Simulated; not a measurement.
## TiSi: single-point calculation

- system: TiSi (2 atoms in the cell)
- method: DFT, r2SCAN, paw_fr, spin-orbit coupling

The structure derives from a Materials Project entry.

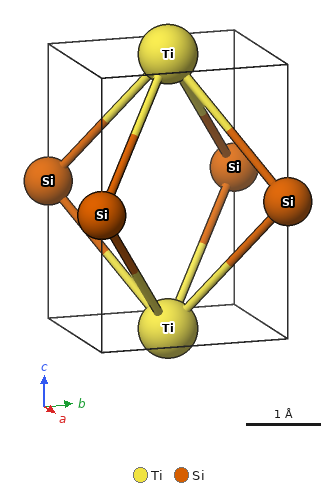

Figure 1. The structure as given in the input (ball-and-stick view of the cell of the calculation, seen slightly off an axis).

## Key numbers

| quantity | value |
| --- | --- |
| outcome | converged |
| space group (tolerance 0.01 Å) | Cmmm (65) |
| electrons treated | 16 |
| free energy | −3143.5434 eV |
| Fermi energy | 13.762 eV |
| gap on the k-point mesh | none (metallic) |
| net moment of the cell | 0.00 μB |
| integrated absolute moment | 0.00 μB |
| pressure | 0.00 GPa |
| largest force (length of the vector) | under 0.001 eV/Å |
| hardware | 1 thread of Intel Xeon (Sapphire Rapids), 32 GiB of memory available, shared host |
| wall time | 2.1 min |
| peak memory | 1.5 GiB |

## Notes

These settings are looser than, or depart from, a standard set-up, so the numbers are not reference values for this system. Warnings of the run: the SCF threshold is loose for the printed forces; the SCF threshold is looser than advised for the printed stress.

## Input file
```yaml
crystal:
  lattice:
    - [1.8208782046, -2.0711716365, 0.0]
    - [1.8208782046, 2.0711716365, 0.0]
    - [0.0, 0.0, 3.8109115794]
  atoms:
    - { symbol: Ti, position: [0.5, 0.5, 0.0] }
    - { symbol: Si, position: [0.0, 0.0, 0.5] }
basis:
  ecutwfc: 500
kpoints:
  mp_grid: { grid: [20, 20, 14] }
hamiltonian:
  xc: r2scan
  pseudopotentials: { kind: paw_fr }
scf:
  occupations: { method: fermi_dirac, width: 0.005 }
  convergence: { dr2_threshold: 0.0001 }
output:
  forces: true
  eigenvalues: true
  stress: true
magnetization:
  noncollinear: true
  spin_orbit: true
```

Launch command:
```bash
dft run input.yaml --threads 1 --pin off --max-ram 3072MiB --backend cpu --events-out ev --progress --plain --runs-dir out
```

## The program's output
```
Warning: scf.convergence.dr2_threshold = 1e-4 eV is looser than this run's default, which is 1e-7 eV or tighter. The error in the forces grows as the threshold's square root, so leave the key out unless less accurate forces are enough
Warning: output.stress: scf.convergence.dr2_threshold = 1e-4 eV is looser than the 2e-10 eV advised for a printed stress (1e-10 eV for each atom of the cell: 2). What an SCF threshold leaves in a stress goes as its square root, and in the free energy as the threshold itself, and one threshold admits the most on a small cell: of the crystals measured, under no hybrid functional and no lock of the moments, on runs that ended without the residual-converged pass, on stresses that held no estimate of that error, the worst erred by over 100 MPa in a component at 1e-7 eV an atom and by under 5 at 1e-10. Set scf.convergence.dr2_threshold to 2e-10 eV or tighter. The threshold is an SCF's pass mark: one that does not reach it within its budget of iterations ends unconverged, or closes short of it on a stop that the run arms, and scf.convergence.dr2_threshold's page says what that costs each kind of run
Engine: dft, x86_64-unknown-linux-gnu
Pseudopotentials: kind: paw_fr
Pseudopotential: Ti, paw_fr, valence charge 12, recommended cutoff 500 eV (meta_gga), Ti.paw#standard-fr
Pseudopotential: Si, paw_fr, valence charge 4, recommended cutoff 500 eV (meta_gga), Si.paw#standard-fr
Functional definition: r2SCAN
  parameter k0 = 0.174
  parameter k1 = 0.065
  parameter a1 = 4.9479
  exchange = r2scan_x(k0 = k0, k1 = k1, a1 = a1)
  correlation = r2scan_c
non-collinear run that drives no moment, with spin-orbit: no starting moment large enough to seed its density (crystal.atoms[].spin), no starting occupations that ask for one, no magnetisation constraint and no magnetic field, so the semilocal B_xc is pinned to zero
Crystal: 2 atoms, lattice volume = 28.745 Å³
Basis set: ecut = 500 eV, 729 PW (Γ), exchange–correlation on 96×96×120 points (64 copies of the dense FFT grid, shifted against one another)
Bands: 24, of which v1, the nominal top of the filled ones, is band 16 counted from 1 (15 counted from 0)
Symmetry: 8 space group operations + 8 with time reversal
Magnetic group: BNS 65.482 (UNI 580), of the structure as read, at distance tolerance 3.1e-5 Å
k-points: 888 of 5600
Projection manifold: j_resolved (fully-relativistic pseudo-atomic orbitals)
Non-local potential: Ti, projectors of the file, l = 0: 3, l = 1: 4, l = 2: 6, l = 3: 2
Non-local potential: Si, projectors of the file, l = 0: 2, l = 1: 4, l = 2: 4
PAW form: soft (Blöchl's): semilocal exchange-correlation on the pseudo side does not see the compensation charge
PAW frozen core: Ti, regenerated for the run's functional (the file was generated under x = pbe(κ = 0.804, μ = 0.2195149727645171), c = pbe(β = 0.06672455060314922))
PAW frozen core: Si, regenerated for the run's functional (the file was generated under x = pbe(κ = 0.804, μ = 0.2195149727645171), c = pbe(β = 0.06672455060314922))
PAW one-centre angular grid: Ti, 590 points (default); XC on 323 of its mesh's 2605 points in the sphere
PAW one-centre angular grid: Si, 302 points (default); XC on 160 Gauss nodes
Initial density: superposition of atomic densities (chi_scale 0.1, normalization cell, long waves kept (reshape's long-wave potential 0.00 eV rms))
Initial wavefunctions: pseudopotential atomic-orbital guess
Functional: x = r2scan, c = r2scan; τ floored in thin density (d = 2e-4 eV/Å³)
SCF iter   1: F=—  HF=-3143.555574 eV  |F-HF|=—  |Δ(HF+E_count)|=         —  Δρ=4.42e-2  dr2=5.95e-1  dr2_τ=6.19e-3  dr2_m=0.00e0 (ungated)  ethr=3.10e-3  |M|=0.00e0 ∫|m|=0.00e0 μB  |m|>n=0.0e0 m-floor=0.0e0 τ_xc=0.0e0  β_m=0.30  ⟨swp⟩=5.9  Hψ=60553  notcnv=0
preconditioner: auto → none  [metal: Δε(μ)=0.005 eV  Ē_g=6.797 eV  σ=0.005 eV  W_gap=0.22  n_scr=6 (ndim 8)  ℏωp=19.6 eV  f_vac=0.000  D(μ)=0.91/eV (n_scr^D=6)  sad-step TF]
SCF iter   2: F=—  HF=-3143.586112 eV  |F-HF|=—  |Δ(HF+E_count)|=   3.05e-2  Δρ=3.35e-2  dr2=3.58e-1  dr2_τ=4.34e-4  dr2_m=0.00e0 (ungated)  ethr=3.10e-3  |M|=0.00e0 ∫|m|=0.00e0 μB  |m|>n=0.0e0 m-floor=0.0e0 τ_xc=0.0e0  β_m=0.65  ⟨swp⟩=2.0  Hψ=16533  notcnv=0  defer=2392
SCF iter   3: F=—  HF=-3143.565855 eV  |F-HF|=—  |Δ(HF+E_count)|=   2.03e-2  Δρ=1.63e-2  dr2=1.10e-1  dr2_τ=1.02e-3  dr2_m=0.00e0 (ungated)  ethr=2.24e-3  |M|=0.00e0 ∫|m|=0.00e0 μB  |m|>n=0.0e0 m-floor=0.0e0 τ_xc=0.0e0  β_m=0.50  ⟨swp⟩=2.0  Hψ=15450  notcnv=0  defer=2392
SCF iter   4: F=—  HF=-3143.545102 eV  |F-HF|=—  |Δ(HF+E_count)|=   2.08e-2  Δρ=4.75e-3  dr2=1.08e-2  dr2_τ=1.32e-4  dr2_m=0.00e0 (ungated)  ethr=6.88e-4  |M|=0.00e0 ∫|m|=0.00e0 μB  |m|>n=0.0e0 m-floor=0.0e0 τ_xc=0.0e0  β_m=0.47  ⟨swp⟩=2.7  Hψ=20006  notcnv=0  defer=2370
SCF iter   5: F=—  HF=-3143.543362 eV  |F-HF|=—  |Δ(HF+E_count)|=   1.74e-3  Δρ=1.43e-3  dr2=2.91e-4  dr2_τ=7.43e-6  dr2_m=0.00e0 (ungated)  ethr=6.73e-5  |M|=0.00e0 ∫|m|=0.00e0 μB  |m|>n=0.0e0 m-floor=0.0e0 τ_xc=0.0e0  β_m=0.66  ⟨swp⟩=2.0  Hψ=15069  notcnv=0  defer=2366
SCF iter   6: F=-3143.543435 eV  HF=-3143.543432 eV  |F-HF|=2.68e-6  |Δ(HF+E_count)|=   6.97e-5  Δρ=1.61e-4  dr2=4.02e-6  dr2_τ=1.81e-7  dr2_m=0.00e0 (ungated)  ethr=6.25e-7  |M|=0.00e0 ∫|m|=0.00e0 μB  |m|>n=0.0e0 m-floor=0.0e0 τ_xc=0.0e0  ⟨swp⟩=6.8  Hψ=51835  notcnv=0
SCF 1 converged in 6 iterations: F = -3143.543435 eV  dr2 = 4.02e-6
  greatest PAW one-centre occupation: 1.002 electrons in one spin orbital (limit 2), on the Ti atom at site 0 (counted from 0), in its partial waves of l = 1
```

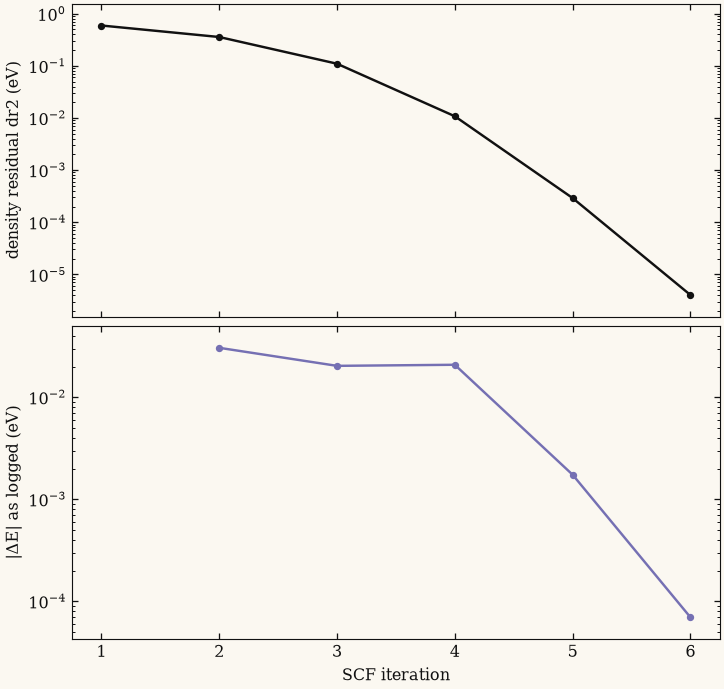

Figure 2. Convergence of the self-consistent field: density residual dr2 and size of the energy change against the SCF iteration. The residual falls at every step.

```
SCF converged after 6 iterations
Magnetization: |M| = 0.0000 μB,  M = (+0.0000, +0.0000, +0.0000) μB
Absolute magnetization: 0.0000 μB (∫|m|)
  site 0: m = (+0.0000, +0.0000, +0.0000) μB, |m| = 0.0000 μB  (R = 1.09 Å)
  site 1: m = (+0.0000, +0.0000, +0.0000) μB, |m| = 0.0000 μB  (R = 1.09 Å)
Free energy (F): -3143.543435 eV
Harris-Foulkes:  -3143.543432 eV  (|F-HF|=2.68e-6)
Internal energy: -3143.543314 eV  (E = F + TS)
E sigma→0 (E₀):  -3143.543374 eV
Entropy (-TS):   -0.000121 eV (-0.061 meV/atom)
Fermi energy:    13.762297 eV
--- Per-component energies (eV) ---
  E_band       = -138.120998
  E_kinetic    = 317.792673
  E_local      = -948.528348  (includes V_loc(G=0)·N_el)
  E_nonlocal   = 32.288211
  E_hartree    = 409.412383
  E_xc         = -146.655105
  E_vxc        = -186.116899  (∫ρ·V_xc dr)
  E_paw        = -1575.904318  (= ΣΔE_a)
  E_vpaw       = -183.750232  (= ΣTr[D̂ρ^β])
  E_aug_tail   = 0.000102  (compensation charges beyond the density's cutoff)
  E_vtau       = 11.343933  (kinetic-family band-sum trace: ∫τ·v_τ [+ j·A + Jᵃ·Aᵃ] dr)
  E_ewald      = -1231.619365
  E_core_change = -0.329547  (= ΣΔE_core)
  E_smearing   = -0.000121  (= −TS)
  E_closure    = -0.000000  (closes the sum)
  Σ components = -3143.543435   (vs F -3143.543435, Δ=0.00e0)
--- Forces (eV/Å), atoms counted from 1 ---
  atom   1  Ti    -0.00000000    -0.00000000     0.00000000
  atom   2  Si    -0.00000000     0.00000000     0.00000000
  max |Σ_I F_I| component: 2.27e-30 eV/Å
--- Stress (GPa, compression-positive) ---
       -0.080754      -0.000000       0.000000
       -0.000000       0.017640      -0.000000
        0.000000      -0.000000       0.062603
  P = ⅓ Tr σ = -0.0002 GPa (-0.002 kbar)
--- Band table (eV; the first three rows and the last of 888) ---
  k-point 0: bands = ["-45.3234", "-45.3234", "-20.8913", "-20.8913", "-20.2125", "-20.2125", "-19.9486", "-19.9486", "1.0996", "1.0996", "11.0797", "11.0797", "11.6521", "11.6521", "12.3281", "12.3281", "15.6413", "15.6413", "16.3183", "16.3183", "17.1624", "17.1624", "19.4177", "19.4177"]
  k-point 1: bands = ["-45.3233", "-45.3233", "-20.8930", "-20.8930", "-20.2131", "-20.2131", "-19.9486", "-19.9486", "1.1506", "1.1506", "10.4990", "10.4990", "12.1547", "12.1547", "12.3425", "12.3425", "15.5650", "15.5650", "16.2723", "16.2723", "17.1662", "17.1662", "19.5656", "19.5656"]
  k-point 2: bands = ["-45.3230", "-45.3230", "-20.8975", "-20.8975", "-20.2149", "-20.2149", "-19.9484", "-19.9484", "1.2997", "1.2997", "9.6655", "9.6655", "12.3835", "12.3835", "12.7687", "12.7687", "15.3729", "15.3729", "16.1518", "16.1518", "17.1767", "17.1767", "19.9694", "19.9694"]
  k-point 887: bands = ["-45.1613", "-45.1613", "-21.0991", "-21.0991", "-20.5041", "-20.5041", "-20.3951", "-20.3951", "8.5575", "8.5575", "9.6596", "9.6596", "9.9272", "9.9272", "10.7596", "10.7596", "16.1067", "16.1067", "16.2151", "16.2151", "16.5597", "16.5597", "18.0958", "18.0958"]
```
